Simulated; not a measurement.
# Charge state −1 of H_i (bond centre, by O) in MgO (Fm-3m), part 2 of 2

Wanted: the geometry of H_i (bond centre, by O) at charge −1 in MgO (Fm-3m), and the states that it brings. We take a cell of 54 host atoms with 1 H put in.

Plane-wave PAW DFT, r2SCAN; relaxation and single points of a defect supercell at fixed charge in a uniform background.

So far: The starting structure; Geometry, r2SCAN.

## Step 3: Levels and charges at this geometry

Level of this step: plane-wave PAW DFT, r2SCAN; single point of a charged defect supercell on the structure relaxed with r2SCAN.

Defect states can disperse in a cell of this size, so the energy is taken again at a 2×2×2 shifted mesh, on the relaxed structure. This run also reports how far each state near the gap is spread.

The sampling is now a 2×2×2 shifted mesh.

The input, qm1.point/input.yaml:

```yaml
crystal:
  checkpoint: "../qm1.relax.run"
  host: checkpoint
total_charge: -1
basis:
  ecutwfc: 500
  xc_grid: 2
hamiltonian:
  xc: r2scan
kpoints:
  mp_grid: { grid: [2, 2, 2], shift: [0.5, 0.5, 0.5] }
scf:
  occupations: { method: fermi_dirac, width: 0.01 }
  max_iter: 60
output:
  forces: true
  eigenvalues: true
  charged_corrections:
    epsilon: 3.23
    static_epsilon: 10.09
    defect_position: [0.416667, 0.583333, 0.583333]
  eigenstates: { localisation: true }
  populations: true
  band_densities: [{ bands: [v1, v1] }, { bands: [c1, c1] }]
  write_density: true
  write_potential: true
  volumetric_format: npy
checkpoint:
  read: "../qm1.relax.run"
  write: "../qm1.point.run"
  compress: false
  write_wavefunctions: false
  write_every: 100000
```

The run is started by

```bash
dft run input.yaml --threads 4 --pin off --max-ram 7536MiB --backend cpu --events-out ev --progress --plain --runs-dir out
```

Numbers of over 12 decimals in the logs are rounded to 6 here.

Log:

```text
[...]
crystal.checkpoint: the structure is that of <dir>, a `relax` run, at its step 14: its result, under r2scan at a charge of -1 e; 55 atoms read, 0 with a starting moment; crystal.structure_sha256 for this input is
[...]
Crystal: 55 atoms, lattice volume = 501.666 Å³
Basis set: ecut = 500 eV, 12675 PW (Γ), exchange–correlation on 144×144×144 points (8 copies of the dense FFT grid, shifted against one another)
Bands: 272, of which v1, the nominal top of the filled ones, is band 217 counted from 1 (216 counted from 0)
Symmetry: 1 space group operations
[...]
k-points: 4 of 8 (time reversal used)
[...]
SCF iter   6: F=-67455.674087 eV  HF=-67455.674087 eV  |F-HF|=2.07e-8  |Δ(HF+E_count)|=   4.79e-7  Δρ=5.06e-6  dr2=6.96e-8  dr2_τ=1.33e-8  ethr=2.30e-11  ⟨swp⟩=9.5  Hψ=7330  notcnv=0
SCF 1 converged in 6 iterations: F = -67455.674087 eV  dr2 = 6.96e-8
[...]
SCF converged after 6 iterations
Free energy (F): -67455.674087 eV
[...]
Internal energy: -67455.674087 eV  (E = F + TS)
E sigma→0 (E₀):  -67455.674087 eV
Fermi energy:    12.418168 eV
[...]
--- Forces (eV/Å), atoms counted from 1 ---
  atom   1  Mg     0.00130463     0.00081405     0.00060743
  atom   2  O     -0.01340914    -0.00065363     0.00176112
  [... 13 atoms left out ...]
  atom  16  O      0.03435915     0.01066429     0.04071600
  [... 11 atoms left out ...]
  atom  28  O      0.01176765     0.04144751     0.04177648
  atom  29  Mg     0.02039959    -0.02095807     0.02431534
  atom  30  O      0.00676614     0.00679077     0.00369764
  [... 2 atoms left out ...]
  atom  33  Mg     0.01906881     0.02391435    -0.02129997
  atom  34  O      0.00720922     0.00415630     0.00556413
  atom  35  Mg    -0.03028905    -0.02722280    -0.02887581
  [... 11 atoms left out ...]
  atom  47  Mg     0.00358681    -0.00490666    -0.00874828
  [... 3 atoms left out ...]
  atom  51  Mg     0.00375843    -0.00842740    -0.00490680
  [... 3 atoms left out ...]
  atom  55  H     -0.03789220    -0.03968516    -0.03767981
  max |Σ_I F_I| component: 2.02e-2 eV/Å
--- Charged-cell corrections in eV (Makov–Payne, q = -1.000 e, ε = 3.230 of the electrons, 10.090 with the ions) ---
[...]
E_corr1          = +0.810253  (monopole, q²α_M/2εL)
  F Makov-Payne    = n/a  (the rows are of the electrons' constant alone; dft place-levels tells what screens the charge)
[...]
--- Band table (eV) ---
[...]
[... further k-points left out ...]
--- Löwdin populations: 55 sites ---
  site symbol       q [e]
     0     Mg      8.4411
     1      O      7.4297
  [... 13 atoms left out ...]
    15      O      7.4400
  [... 11 atoms left out ...]
    27      O      7.4400
    28     Mg      8.4377
    29      O      7.4215
  [... 2 atoms left out ...]
    32     Mg      8.4377
    33      O      7.4215
    34     Mg      8.4376
  [... 11 atoms left out ...]
    46     Mg      8.4386
  [... 3 atoms left out ...]
    50     Mg      8.4386
  [... 3 atoms left out ...]
    54      H      1.7495
  spilling = 0.008905 (of n_electrons = 434.000000)
--- Band densities, each state counted as filled ---
  window                                       electrons  max residual (eV)  cut levels
  bands: [v1, v1]                               2.000000             2.2e-9           0
  bands: [c1, c1]                               2.000000             7.0e-5           0
```

Elapsed: 22 s, on 4 threads of Intel Xeon 6975P-C (Granite Rapids), shared host; peak memory 3.6 GiB; 83 s of CPU time.

Reading the cycles: dr2 is the Hartree energy of the density residual (eV), the measure of convergence; HF is the Harris–Foulkes estimate of the energy, which meets the free energy F at convergence.

Under r2SCAN at a 2×2×2 shifted mesh the largest force component on this structure is 0.04 eV/Å.

States next to the filling edge at the first k-point, on the run's own zero (eigenstates.tsv). The participation number counts the atoms that a state is spread over, of 55; bands count from 0.

```
spin  band  energy (eV)  occupation  participation  largest share on  share
both   211        7.477        2.00           13.6               O10   0.18
both   212        7.554        2.00           20.4               O10   0.12
both   213        7.554        2.00           20.3               O10   0.12
both   214        7.876        2.00           15.9               O12   0.13
both   215        7.877        2.00           15.8               O28   0.15
both   216       10.622        2.00            4.8               H55   0.39
both   217       14.056        0.00           52.7               O36   0.02
both   218       15.880        0.00           52.7               O36   0.03
both   219       16.502        0.00           46.6               O12   0.03
both   220       16.502        0.00           46.7               O28   0.04
both   221       16.575        0.00           49.2               O24   0.04
```

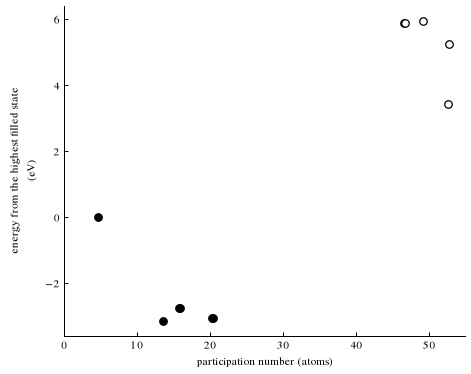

States next to the filling edge at the first k-point: energy against spread. Filled marks are occupied, open marks empty.

Under r2SCAN at the first k-point of a 2×2×2 shifted mesh, the highest filled state is spread over 5 of 55 atoms, and the lowest empty one, 3.43 eV above it, is spread over 53 of 55 atoms.

Valence electrons by atom (Löwdin), nearest atoms first, with the excess over far atoms of the same element, which can also hold differences between inequivalent host sites (the log counts sites from 0):

```csv
atom,distance from the centre (Å),electrons,excess
Mg35,1.02,8.438,-0.003
O28,1.22,7.440,0.015
H55,1.45,1.750,-
Mg33,2.29,8.438,-0.002
Mg29,2.29,8.438,-0.003
O34,2.36,7.421,-0.003
O30,2.37,7.421,-0.003
Mg51,2.38,8.439,-0.002
```

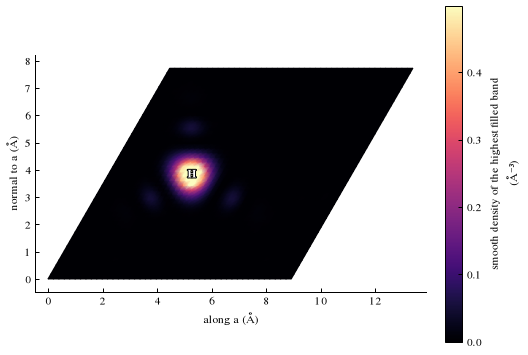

Smooth density of the highest filled band in the ac plane at fractional y = 0.583, through the centre, with atoms of H within 0.45 Å of it.

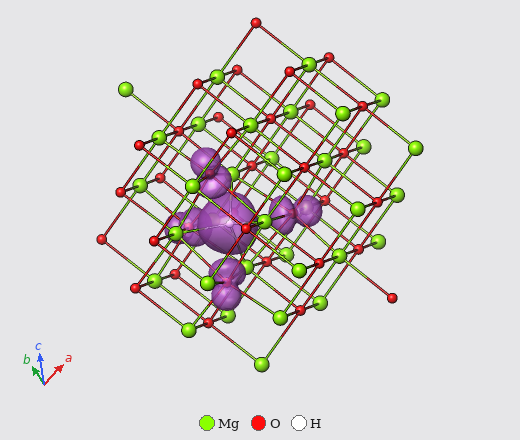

Surface of smooth density of the highest filled band = 0.058 Å⁻³, which holds about 70 % of the integral of its size. Atoms within 5.5 Å of the centre are drawn.

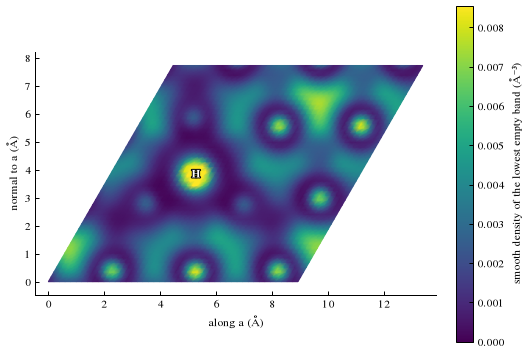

Smooth density of the lowest empty band in the ac plane at fractional y = 0.583, through the centre, with atoms of H within 0.45 Å of it.

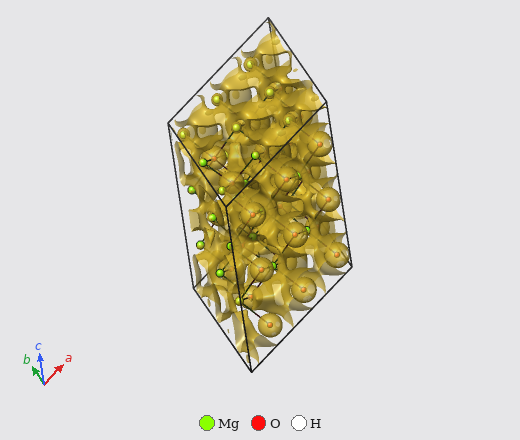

Surface of smooth density of the lowest empty band = 0.0038 Å⁻³, which holds about 70 % of the integral of its size. H lies hidden behind other atoms in this view.

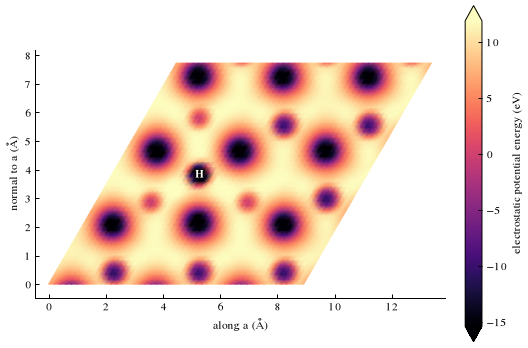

Electrostatic potential energy in the ac plane at fractional y = 0.583, through the centre, with atoms of H within 0.45 Å of it. With pseudopotentials it is smooth inside the atoms' cores, unlike the true potential.

From the caveats of place-levels on the r2SCAN run of this state at a 2×2×2 shifted mesh, each cut to its opening words:

- charge −1: its alignment with the host at atomic sites is doubtful: the cell is too small to show whether the defect's potential has decayed: take a larger one

## Step 4: What came out

```yaml
charge: −1
total_moment: none, the run has no spin polarisation
energy_gained_in_the_first_finished_relaxation_of_this_state_as_set_up: 10.81 eV, from the start as set up
largest_displacement_from_the_places_given_at_the_start: 1.45 Å
neighbours_of_h55: Mg 1.76, Mg 1.76, Mg 1.76, Mg 1.76, O 2.06, O 2.06, O 2.06, O 2.07 Å
correction_by_place_levels_image_charge_and_alignment_r2scan: 0.22 eV
highest_filled_state_at_the_first_k_point: spread over 5 of 55 atoms
lowest_empty_state_at_the_first_k_point: 3.43 eV above it, spread over 53 of 55 atoms
```

**Reading.** At charge −1 the cell relaxes by 10.81 eV from its start (a figure that depends in part on that start) in its first finished relaxation; after the last one (r2SCAN) atoms stand up to 1.45 Å from the places given at the start; at the first k-point the highest filled state is spread over 5 of 55 atoms and the lowest empty one lies 3.43 eV above it. place-levels (r2SCAN) holds charge −1 at 0 μB, and puts (0/−1) at 3.72 eV (no change of the lowest state) above the valence top, with a gap of 5.68 eV. The energy fell by 10.806 eV from the randomly displaced start; against the sites as typed, H55 ends farthest off, by 1.45 Å, once the mean shift is taken out. H55 ends 1.45 Å from where it was put, so the defect's name tells the start alone. Against a neutral run at the same places, place-levels reads the difference in charge as narrow (0.64 Å where it is widest against the cell, wide from 1.26 Å); the carrier so read can be that of either run. Limits: the images are only 8.9 Å apart; r2SCAN makes the gap too small and tends to spread out bound carriers.

[Logs are printed without paths, hosts, clocks, repeated set-up lines and the standing remarks that a program may print on its own settings, such as how far it seeks lower states.]

[Hosts, paths, dates, database ids (printed as entryN), source tags and the programs' standing remarks are cut or masked in the printed files.]

[A defect's name tells the site on which it was built; relaxed atoms can leave that site.]

[For some hosts the program warned that the k-mesh of the response run may be too coarse for force constants and the static dielectric constant; such warnings are not shown here.]
